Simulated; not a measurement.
# The substitutional impurity Cd_Ra in RaF2 (Fm-3m) at charge +1

One charge state (+1) of a substitutional impurity in RaF2 (Fm-3m), run in a cell of 48 host atoms with 1 Ra taken out and 1 Cd put in.

Calculated with an electronic-structure code; plane-wave PAW DFT, PBEsol; relaxation and single points of a defect supercell at fixed charge in a uniform background.

**1. The structure**

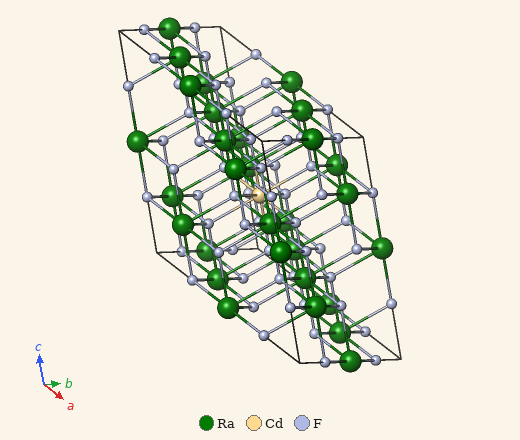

The cell as given, slightly off an axis (radium dark green, cadmium orange, fluorine light blue). Some periodic images of atoms are drawn too.

The cell holds 48 atoms: 15 Ra, 1 Cd and 32 F. Its edges and angles: a = 10.965 Å, b = 10.965 Å, c = 10.965 Å, α = 109.5°, β = 109.5°, γ = 109.5°. It derives from RaF2 (space group Fm-3m). Nearest the centre at fractional (0.750, 0.750, 0.500): Cd16 at 0.00 Å, F32 at 2.74 Å, F31 at 2.74 Å, F17 at 2.74 Å, F28 at 2.74 Å, F45 at 2.74 Å, F48 at 2.74 Å, F36 at 2.74 Å. The cell carries charge +1.

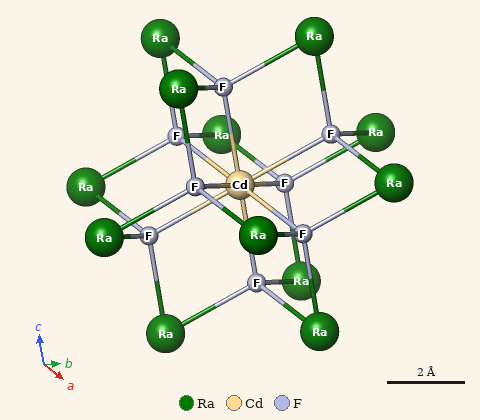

The atoms within 5 Å of the centre.

Screening for the image-charge correction: ε∞ = 2.45, ε0 = 8.44, from a response run on this crystal (DFPT, PBEsol) at that run's own cell.

The cell's shortest repeat is 11.0 Å.

The total moment is held at 1 μB.

**2. Geometry, PBEsol**

The atoms start from small random displacements, which break the site symmetry. Forces are taken at one point at (¼, ¼, ¼). The cell holds 1 electron fewer than the neutral one, with a uniform background that keeps it neutral on the whole. The electron count is odd, so at least one spin is unpaired; this run locks the moment at 1 μB.

A first try with fixed occupations did not converge (80 cycles in all, 2.5 min). This run has a Fermi–Dirac width of 0.01 eV.

qp1_M1.relax_smeared/input.yaml reads:

```yaml
crystal:
  lattice:
    - [-6.33056001, 6.33056001, 6.33056001]
    - [6.33056001, -6.33056001, 6.33056001]
    - [6.33056001, 6.33056001, -6.33056001]
  atoms:
    - { symbol: Ra, position: [0.0, 0.0, 0.0] }
    - { symbol: Ra, position: [0.0, 0.25, 0.75] }
    - { symbol: Ra, position: [0.0, 0.5, 0.5] }
    - { symbol: Ra, position: [0.0, 0.75, 0.25] }
    - { symbol: Ra, position: [0.25, 0.0, 0.75] }
    - { symbol: Ra, position: [0.25, 0.25, 0.5] }
    - { symbol: Ra, position: [0.25, 0.5, 0.25] }
    - { symbol: Ra, position: [0.25, 0.75, 0.0] }
    - { symbol: Ra, position: [0.5, 0.0, 0.5] }
    - { symbol: Ra, position: [0.5, 0.25, 0.25] }
    - { symbol: Ra, position: [0.5, 0.5, 0.0] }
    - { symbol: Ra, position: [0.5, 0.75, 0.75] }
    - { symbol: Ra, position: [0.75, 0.0, 0.25] }
    - { symbol: Ra, position: [0.75, 0.25, 0.0] }
    - { symbol: Ra, position: [0.75, 0.5, 0.75] }
    - { symbol: Ra, position: [0.75, 0.75, 0.5] }
    - { symbol: F, position: [0.0, 0.0, 0.75] }
    - { symbol: F, position: [0.0, 0.25, 0.5] }
    - { symbol: F, position: [0.0, 0.5, 0.25] }
    - { symbol: F, position: [0.0, 0.75, 0.0] }
    - { symbol: F, position: [0.25, 0.0, 0.5] }
    - { symbol: F, position: [0.25, 0.25, 0.25] }
    - { symbol: F, position: [0.25, 0.5, 0.0] }
    - { symbol: F, position: [0.25, 0.75, 0.75] }
    - { symbol: F, position: [0.5, 0.0, 0.25] }
    - { symbol: F, position: [0.5, 0.25, 0.0] }
    - { symbol: F, position: [0.5, 0.5, 0.75] }
    - { symbol: F, position: [0.5, 0.75, 0.5] }
    - { symbol: F, position: [0.75, 0.0, 0.0] }
    - { symbol: F, position: [0.75, 0.25, 0.75] }
    - { symbol: F, position: [0.75, 0.5, 0.5] }
    - { symbol: F, position: [0.75, 0.75, 0.25] }
    - { symbol: F, position: [0.0, 0.0, 0.25] }
    - { symbol: F, position: [0.0, 0.25, 0.0] }
    - { symbol: F, position: [0.0, 0.5, 0.75] }
    - { symbol: F, position: [0.0, 0.75, 0.5] }
    - { symbol: F, position: [0.25, 0.0, 0.0] }
    - { symbol: F, position: [0.25, 0.25, 0.75] }
    - { symbol: F, position: [0.25, 0.5, 0.5] }
    - { symbol: F, position: [0.25, 0.75, 0.25] }
    - { symbol: F, position: [0.5, 0.0, 0.75] }
    - { symbol: F, position: [0.5, 0.25, 0.5] }
    - { symbol: F, position: [0.5, 0.5, 0.25] }
    - { symbol: F, position: [0.5, 0.75, 0.0] }
    - { symbol: F, position: [0.75, 0.0, 0.5] }
    - { symbol: F, position: [0.75, 0.25, 0.25] }
    - { symbol: F, position: [0.75, 0.5, 0.0] }
    - { symbol: F, position: [0.75, 0.75, 0.75] }
  supercell: [1, 1, 1]
  defects: [{ substitution: { at: 15, symbol: Cd } }]
total_charge: 1
basis:
  ecutwfc: 420
  xc_grid: 2
hamiltonian:
  xc: pbesol
kpoints:
  mp_grid: { grid: [1, 1, 1], shift: [0.25, 0.25, 0.25] }
magnetization:
  spin_polarized: true
  initial_magnetization: 1
  spin_locking: { lock_magnetization: hard }
scf:
  occupations: { method: fermi_dirac, width: 0.01 }
  max_iter: 80
output:
  forces: true
  charged_corrections: { epsilon: 2.45, static_epsilon: 8.44 }
relax:
  f_tol: 0.02
  max_steps: 80
  random_displacement: { seed: 7131 }
checkpoint:
  write: "../qp1_M1.relax_smeared.run"
  compress: false
  write_wavefunctions: true
  write_every: 100000
```

Started as:

```
$ dft run input.yaml --threads 4 --pin off --max-ram 7536MiB --backend cpu --events-out ev --progress --plain --runs-dir out
```

Numbers of over 12 decimals in the logs are rounded to 6 here.

The log of the run:

```text
[... repeated set-up lines and file paths are left out, and long positions are rounded to six places ...]
Warning: basis.ecutwfc = 420 eV is below the records' recommended 540 eV, and the density's cutoff is lower with it unless basis.ecutrho_ratio is high enough to keep the records' density cutoff: compare with a run at a higher cutoff
Engine: dft, aarch64-unknown-linux-gnu
Pseudopotentials: kind: paw
Pseudopotential: Ra, paw, valence charge 20, recommended cutoff 540 eV (normal), Ra.paw
Pseudopotential: Cd, paw, valence charge 20, recommended cutoff 420 eV (normal), Cd.paw
Pseudopotential: F, paw, valence charge 7, recommended cutoff 420 eV (normal), F.paw
Functional definition: PBEsol
  exchange = pbesol_x
  correlation = pbesol_c
Crystal: 48 atoms, lattice volume = 1014.814 Å³
Basis set: ecut = 420 eV, 19861 PW (Γ), exchange–correlation on 180×180×180 points (8 copies of the dense FFT grid, shifted against one another)
Bands: 327, of which v1, the nominal top of the filled ones, is band 272 counted from 1 (271 counted from 0)
Symmetry: 1 space group operations
k-points: 1
Non-local potential: Ra, projectors of the file, l = 0: 3, l = 1: 3, l = 2: 3, l = 3: 3
Non-local potential: Cd, projectors of the file, l = 0: 3, l = 1: 2, l = 2: 2, l = 3: 1
Non-local potential: F, projectors of the file, l = 0: 2, l = 1: 2, l = 2: 1
PAW form: soft (Blöchl's): semilocal exchange-correlation on the pseudo side does not see the compensation charge
PAW frozen core: Ra, regenerated for the run's functional, and the local potential with it (the file was generated under x = pbe(κ = 0.804, μ = 0.219515), c = pbe(β = 0.066725))
PAW frozen core: Cd, regenerated for the run's functional, and the local potential with it (the file was generated under x = pbe(κ = 0.804, μ = 0.219515), c = pbe(β = 0.066725))
PAW frozen core: F, regenerated for the run's functional, and the local potential with it (the file was generated under x = pbe(κ = 0.804, μ = 0.219515), c = pbe(β = 0.066725))
PAW one-centre angular grid: Ra, 590 points (default); XC on 64 Gauss nodes
PAW one-centre angular grid: Cd, 590 points (default); XC on 64 Gauss nodes
PAW one-centre angular grid: F, 110 points (default); XC on 64 Gauss nodes
Initial density: superposition of atomic densities (chi_scale 0.1, normalization cell, long waves kept (reshape's long-wave potential 0.17 eV rms))
Starting moments: Σ|m| = 1 μB on 48 of 48 sites
Initial wavefunctions: pseudopotential atomic-orbital guess
Functional: x = pbesol(κ = 0.804, μ = 0.123457), c = pbesol(β = 0.046)
SCF iter   1: F=—  HF=-261806.509963 eV  |F-HF|=—  |Δ(HF+E_count)|=         —  Δρ=1.17e-1 (↑1.15e-1 ↓1.17e-1)  dr2=5.31e2  dr2_m=3.44e-1  M=1.000 μB ∫|m|=1.113 μB  β_m=0.30  ethr=3.10e-3  ⟨swp⟩=6.0  Hψ=2648  notcnv=0  defer=84
preconditioner: auto → Resta (q_TF=auto, 2.458 Å⁻¹)  ε∞=4.0  [insulator: Δε(μ)=0.081 eV  Ē_g=12.660 eV  σ=0.010 eV  W_gap=0.97  n_scr=248 (ndim 8)  ℏωp=22.0 eV  f_vac=0.044  D(μ)=3.67/eV (n_scr^D=12)  ε∞_Penn≈4.0]
spin=Collinear: Resta preconditioning applied to the charge; magnetization (m = ρ↑ − ρ↓) channel mixes plain (no charge-response kernel on spin).
SCF iter   2: F=—  HF=-261695.330501 eV  |F-HF|=—  |Δ(HF+E_count)|=    1.11e2  Δρ=3.09e-2 (↑2.61e-2 ↓3.09e-2)  dr2=6.50e1  dr2_m=5.04e-1  M=1.000 μB ∫|m|=1.096 μB  β_m=0.34  ethr=3.10e-3  ⟨swp⟩=4.0  Hψ=1362  notcnv=0  defer=102
SCF iter   3: F=—  HF=-261679.364899 eV  |F-HF|=—  |Δ(HF+E_count)|=    1.60e1  Δρ=2.45e-2 (↑1.63e-2 ↓2.45e-2)  dr2=2.89e1  dr2_m=5.93e-1  M=1.000 μB ∫|m|=1.120 μB  β_m=0.48  ethr=3.10e-3  ⟨swp⟩=4.0  Hψ=1160  notcnv=0  defer=102
SCF iter   4: F=—  HF=-261672.385326 eV  |F-HF|=—  |Δ(HF+E_count)|=    6.98e0  Δρ=2.50e-2 (↑1.21e-2 ↓2.50e-2)  dr2=1.57e1  dr2_m=6.70e-1  M=1.000 μB ∫|m|=1.137 μB  β_m=0.46  ethr=3.10e-3  ⟨swp⟩=4.0  Hψ=1132  notcnv=0  defer=102
SCF iter   5: F=—  HF=-261669.032104 eV  |F-HF|=—  |Δ(HF+E_count)|=    3.35e0  Δρ=1.59e-2 (↑4.96e-3 ↓1.59e-2)  dr2=3.50e0  dr2_m=4.49e-1  M=1.000 μB ∫|m|=1.158 μB  β_m=0.47  ethr=2.89e-3  ⟨swp⟩=5.0  Hψ=1136  notcnv=0  defer=102
SCF iter   6: F=—  HF=-261668.629478 eV  |F-HF|=—  |Δ(HF+E_count)|=   4.03e-1  Δρ=1.10e-2 (↑4.01e-3 ↓1.10e-2)  dr2=1.74e0  dr2_m=2.93e-1  M=1.000 μB ∫|m|=1.135 μB  β_m=0.67  ethr=6.44e-4  ⟨swp⟩=3.0  Hψ=1120  notcnv=0  defer=102
SCF iter   7: F=—  HF=-261668.927596 eV  |F-HF|=—  |Δ(HF+E_count)|=   2.98e-1  Δρ=1.30e-2 (↑4.69e-3 ↓1.30e-2)  dr2=2.47e0  dr2_m=2.74e-1  M=1.000 μB ∫|m|=1.136 μB  β_m=0.56  ethr=3.20e-4  ⟨swp⟩=4.5  Hψ=1034  notcnv=0  defer=102
SCF iter   8: F=—  HF=-261668.800779 eV  |F-HF|=—  |Δ(HF+E_count)|=   1.27e-1  Δρ=9.74e-3 (↑2.01e-3 ↓9.74e-3)  dr2=1.34e0  dr2_m=1.81e-1  M=1.000 μB ∫|m|=1.123 μB  β_m=0.48  ethr=3.20e-4  ⟨swp⟩=2.5  Hψ=1020  notcnv=0  defer=102
SCF iter   9: F=—  HF=-261668.715272 eV  |F-HF|=—  |Δ(HF+E_count)|=   8.55e-2  Δρ=9.14e-3 (↑1.43e-3 ↓9.14e-3)  dr2=9.59e-1  dr2_m=1.88e-1  M=1.000 μB ∫|m|=1.100 μB  β_m=0.54  ethr=2.47e-4  ⟨swp⟩=2.5  Hψ=1020  notcnv=0  defer=102
SCF iter  10: F=—  HF=-261668.742334 eV  |F-HF|=—  |Δ(HF+E_count)|=   2.71e-2  Δρ=9.79e-3 (↑1.79e-3 ↓9.79e-3)  dr2=1.20e0  dr2_m=1.95e-1  M=1.000 μB ∫|m|=1.100 μB  β_m=0.42  ethr=1.77e-4  ⟨swp⟩=3.0  Hψ=922  notcnv=0  defer=102
SCF iter  11: F=—  HF=-261668.745766 eV  |F-HF|=—  |Δ(HF+E_count)|=   3.43e-3  Δρ=6.84e-3 (↑1.17e-3 ↓6.84e-3)  dr2=6.74e-1  dr2_m=9.68e-2  M=1.000 μB ∫|m|=1.084 μB  β_m=0.33  ethr=1.77e-4  ⟨swp⟩=3.0  Hψ=922  notcnv=0  defer=102
SCF iter  12: F=—  HF=-261668.720161 eV  |F-HF|=—  |Δ(HF+E_count)|=   2.56e-2  Δρ=3.73e-3 (↑9.08e-4 ↓3.73e-3)  dr2=1.75e-1  dr2_m=3.38e-2  M=1.000 μB ∫|m|=1.067 μB  β_m=0.53  ethr=1.24e-4  ⟨swp⟩=1.5  Hψ=553  notcnv=0  defer=102
SCF iter  13: F=—  HF=-261668.745869 eV  |F-HF|=—  |Δ(HF+E_count)|=   2.57e-2  Δρ=5.35e-3 (↑1.07e-3 ↓5.35e-3)  dr2=3.73e-1  dr2_m=5.26e-2  M=1.000 μB ∫|m|=1.068 μB  β_m=0.40  ethr=3.23e-5  ⟨swp⟩=4.5  Hψ=929  notcnv=0  defer=102
SCF iter  14: F=—  HF=-261668.733646 eV  |F-HF|=—  |Δ(HF+E_count)|=   1.22e-2  Δρ=3.13e-3 (↑4.81e-4 ↓3.13e-3)  dr2=1.32e-1  dr2_m=2.21e-2  M=1.000 μB ∫|m|=1.060 μB  β_m=0.33  ethr=3.23e-5  ⟨swp⟩=3.0  Hψ=894  notcnv=0  defer=102
SCF iter  15: F=—  HF=-261668.737354 eV  |F-HF|=—  |Δ(HF+E_count)|=   3.71e-3  Δρ=2.20e-3 (↑3.70e-4 ↓2.20e-3)  dr2=6.59e-2  dr2_m=9.46e-3  M=1.000 μB ∫|m|=1.055 μB  β_m=0.26  ethr=2.43e-5  ⟨swp⟩=3.0  Hψ=566  notcnv=0  defer=102
SCF iter  16: F=—  HF=-261668.740804 eV  |F-HF|=—  |Δ(HF+E_count)|=   3.45e-3  Δρ=2.32e-3 (↑2.62e-4 ↓2.32e-3)  dr2=6.31e-2  dr2_m=1.19e-2  M=1.000 μB ∫|m|=1.052 μB  β_m=0.25  ethr=1.21e-5  ⟨swp⟩=3.0  Hψ=566  notcnv=0  defer=102
[...]
iter 19 did not close the SCF: its close was put off for a magnetic moment that had not settled (scf_convergence_deferred on its scf_iter line)
SCF iter  19: F=-261670.081558 eV  HF=-261670.081558 eV  |F-HF|=3.87e-8  |Δ(HF+E_count)|=   2.12e-8  Δρ=2.81e-6 (↑9.87e-7 ↓2.81e-6)  dr2=3.54e-8  dr2_m=2.21e-8  M=1.000 μB ∫|m|=1.070 μB  β_m=0.20  ethr=1.84e-11  ⟨swp⟩=2.5  Hψ=1206  notcnv=0
iter 20 did not close the SCF: its close was put off for a magnetic moment that had not settled (scf_convergence_deferred on its scf_iter line)
SCF iter  20: F=-261670.081558 eV  HF=-261670.081558 eV  |F-HF|=2.98e-8  |Δ(HF+E_count)|=   4.57e-8  Δρ=3.05e-6 (↑6.13e-7 ↓3.05e-6)  dr2=5.98e-8  dr2_m=2.35e-8  M=1.000 μB ∫|m|=1.070 μB  β_m=0.22  ethr=6.52e-12  ⟨swp⟩=1.0  Hψ=1490  notcnv=0
iter 21 did not close the SCF: its close was put off for a magnetic moment that had not settled (scf_convergence_deferred on its scf_iter line)
SCF iter  21: F=-261670.081558 eV  HF=-261670.081558 eV  |F-HF|=4.11e-8  |Δ(HF+E_count)|=   1.28e-8  Δρ=2.68e-6 (↑5.08e-7 ↓2.68e-6)  dr2=5.54e-8  dr2_m=1.61e-8  M=1.000 μB ∫|m|=1.070 μB  β_m=0.20  ethr=6.52e-12  ⟨swp⟩=1.0  Hψ=1487  notcnv=0
iter 22 did not close the SCF: its close was put off for a magnetic moment that had not settled (scf_convergence_deferred on its scf_iter line)
SCF iter  22: F=-261670.081558 eV  HF=-261670.081558 eV  |F-HF|=3.73e-9  |Δ(HF+E_count)|=  4.37e-10  Δρ=8.29e-7 (↑2.73e-7 ↓8.29e-7)  dr2=5.89e-9  dr2_m=1.44e-9  M=1.000 μB ∫|m|=1.070 μB  β_m=0.22  ethr=6.52e-12  ⟨swp⟩=1.0  Hψ=1492  notcnv=0
iter 23 did not close the SCF: its close was put off for a magnetic moment that had not settled (scf_convergence_deferred on its scf_iter line)
SCF iter  23: F=-261670.081558 eV  HF=-261670.081558 eV  |F-HF|=3.03e-9  |Δ(HF+E_count)|=  2.91e-10  Δρ=6.70e-7 (↑2.22e-7 ↓6.70e-7)  dr2=4.84e-9  dr2_m=1.12e-9  M=1.000 μB ∫|m|=1.070 μB  β_m=0.22  ethr=1.09e-12  ⟨swp⟩=1.0  Hψ=1480  notcnv=0
iter 24 did not close the SCF: its close was put off for a magnetic moment that had not settled (scf_convergence_deferred on its scf_iter line)
SCF iter  24: F=-261670.081558 eV  HF=-261670.081558 eV  |F-HF|=9.90e-10  |Δ(HF+E_count)|=  3.49e-10  Δρ=4.76e-7 (↑1.56e-7 ↓4.76e-7)  dr2=1.70e-9  dr2_m=6.04e-10  M=1.000 μB ∫|m|=1.070 μB  β_m=0.30  ethr=1.00e-12  ⟨swp⟩=1.0  Hψ=1214  notcnv=0
SCF iter  25: F=-261670.081558 eV  HF=-261670.081558 eV  |F-HF|=2.85e-9  |Δ(HF+E_count)|=  4.07e-10  Δρ=4.17e-7 (↑1.23e-7 ↓4.17e-7)  dr2=3.10e-9  dr2_m=3.34e-10  M=1.000 μB ∫|m|=1.070 μB  ethr=1.00e-12  ⟨swp⟩=1.0  Hψ=1216  notcnv=0
SCF 5 converged in 25 iterations: F = -261670.081558 eV  dr2 = 3.10e-9
relax step   5: F+E_penalty+E_count = -261670.08155836 eV  Δ(F+E_penalty+E_count) = -4.063e-3 eV  max|allowed force component| = 5.431e-3 eV/Å  Δτ_max = 0.0345 Å  (25 SCF iters, accepted)
NSCF: frozen V_eff on 1 k-points
the band table was solved once a step of the walk had ended and its energy, with any forces and stress, was formed, with the checks that follow a solve (2549 applications of the Hamiltonian). They found nothing against the state; [...]
SCF converged after 25 iterations
Stability checked in part: among states of this total moment the steps that led to this state did not find it unstable. No probe was made; neither looks for a lower state of another moment (fixed_total_moment; see scf.lower_state_search)
Magnetization: 1.0000 μB (272.0000 up, 271.0000 down)
Absolute magnetization: 1.0707 μB (∫|ρ↑−ρ↓|, with the PAW one-centre terms)
Spin contamination: 0.0007 ħ² per cell (⟨S²⟩ above its minimum at these occupations)
Per-site moments (μB) at R_I (Å): [(0.0043029, 1.127171), (0.00400825, 1.125987), (0.00383511, 1.125880), [... 45 left out ...]
Free energy (F): -261670.081558 eV
Harris-Foulkes:  -261670.081558 eV  (|F-HF|=2.85e-9)
Internal energy: -261670.062380 eV  (E = F + TS)
E sigma→0 (E₀):  -261670.071969 eV
Entropy (-TS):   -0.019179 eV (-0.400 meV/atom)
Fermi energy:    4.636128 (↑ 7.423180, ↓ 4.636128) eV
--- Per-component energies (eV) ---
  E_band       = -9562.516879
  E_kinetic    = 11982.206054
  E_local      = -66497.114815  (includes V_loc(G=0)·N_el)
  E_nonlocal   = 9723.606836
  E_hartree    = 25310.072837
  E_xc         = -11614.328356
  E_vxc        = -6418.202922  (∫ρ·V_xc dr)
  E_paw        = -179104.203928  (= ΣΔE_a)
  E_vpaw       = -8974.239017  (= ΣTr[D̂ρ^β])
  E_aug_tail   = 1.081269  (compensation charges beyond the density's cutoff)
  E_ewald      = -51476.355617
  E_core_change = 4.973341  (= ΣΔE_core)
  E_smearing   = -0.019179  (= −TS)
  E_closure    = 0.000000  (closes the sum)
  E_deformation_potential = 15.498915  (in the stress; not in F)
  Σ components = -261670.081558   (vs F -261670.081558, Δ=0.00e0)
--- Forces (eV/Å), atoms counted from 1 ---
  atom   1  Ra    -0.00345233    -0.00266363    -0.00014566
  atom   2  Ra    -0.00450014    -0.00035022    -0.00422448
  [... 10 atoms left out ...]
  atom  13  Ra    -0.00072323     0.00424008    -0.00217682
  [... 2 atoms left out ...]
  atom  16  Cd    -0.00105391     0.00088489     0.00092582
  atom  17  F      0.00017902    -0.00126425     0.00097132
  [... 10 atoms left out ...]
  atom  28  F      0.00281966    -0.00291758    -0.00041203
  [... 2 atoms left out ...]
  atom  31  F     -0.00401666     0.00243948    -0.00216490
  atom  32  F      0.00056031     0.00012719     0.00052925
  [... 3 atoms left out ...]
  atom  36  F     -0.00104592     0.00114070    -0.00018613
  [... 6 atoms left out ...]
  atom  43  F     -0.00070024     0.00056015    -0.00021013
  [... 1 atom left out ...]
  atom  45  F      0.00401356    -0.00369674     0.00387414
  [... 2 atoms left out ...]
  atom  48  F     -0.00049714    -0.00012383    -0.00022590
  max |Σ_I F_I| component: 6.11e-5 eV/Å
--- Charged-cell corrections in eV (Makov–Payne, q = +1.000 e, ε = 8.440) ---
  F (periodic)     = -261670.081558  (uncorrected; the corrections below are reported, never added to it)
  E_corr1          = +0.245198  (monopole, q²α_M/2εL)
  F Makov-Payne    = -261669.836360  (F + E_corr1; no measured alignment; for a localised charge, not one spread in a band: unchecked)
  no potential alignment in this run, which stands beside a crystal: run the host's input off dft write-host-input, and read the two finished runs by dft place-levels (neither reads a slab, a wire or a sheet, whose cell leaves a vacuum)
--- Band table (eV) ---
  k-point 0 ↑: bands = ["-93.8183", "-54.9376", "-54.9369", "-54.9354", [... 319 left out ...] "15.1274", "15.2005", "15.2046", "15.2101"]
  k-point 0 ↓: bands = ["-93.7935", "-54.9152", "-54.9129", "-54.9094", [... 319 left out ...] "15.1307", "15.2033", "15.2075", "15.2131"]
--- Relaxed structure (5 steps of the walk, 5 accepted, 0 SCFs on fresh bases) ---
  F+E_penalty+E_count = -261670.08155836 eV   max|allowed force component| = 5.431e-3 eV/Å
  atoms:
    - { symbol: Ra, position: [-0.003746, -0.002675, -0.006704] }
    - { symbol: Ra, position: [-0.003773, 0.244402, 0.745848] }
    [... 10 atoms left out ...]
    - { symbol: Ra, position: [0.748781, -0.003024, 0.250977] }
    [... 2 atoms left out ...]
    - { symbol: Cd, position: [0.748772, 0.749877, 0.498463] }
    - { symbol: F, position: [-0.027256, -0.026568, 0.722774] }
    [... 10 atoms left out ...]
    - { symbol: F, position: [0.526694, 0.749156, 0.498515] }
    [... 2 atoms left out ...]
    - { symbol: F, position: [0.748511, 0.529783, 0.498590] }
    - { symbol: F, position: [0.748458, 0.749215, 0.273644] }
    [... 3 atoms left out ...]
    - { symbol: F, position: [-0.029025, 0.750561, 0.498345] }
    [... 6 atoms left out ...]
    - { symbol: F, position: [0.524957, 0.526372, 0.274161] }
    [... 1 atom left out ...]
    - { symbol: F, position: [0.749131, -0.030096, 0.498331] }
    [... 2 atoms left out ...]
    - { symbol: F, position: [0.749175, 0.750548, 0.723169] }
```

It took 6.1 min on 4 threads of Arm Neoverse V2, shared host; peak memory 4.6 GiB; 24 min of CPU time.

[end of part 1 of 3]

[Logs are printed without paths, hosts, clocks, repeated set-up lines and the standing remarks that a program may print on its own settings, such as how far it seeks lower states.]

[Hosts, paths, dates, database ids (printed as entryN), source tags and the programs' standing remarks are cut or masked in the printed files.]

[A defect's name tells the site on which it was built; relaxed atoms can leave that site.]

[For some hosts the program warned that the k-mesh of the response run may be too coarse for force constants and the static dielectric constant; such warnings are not shown here.]
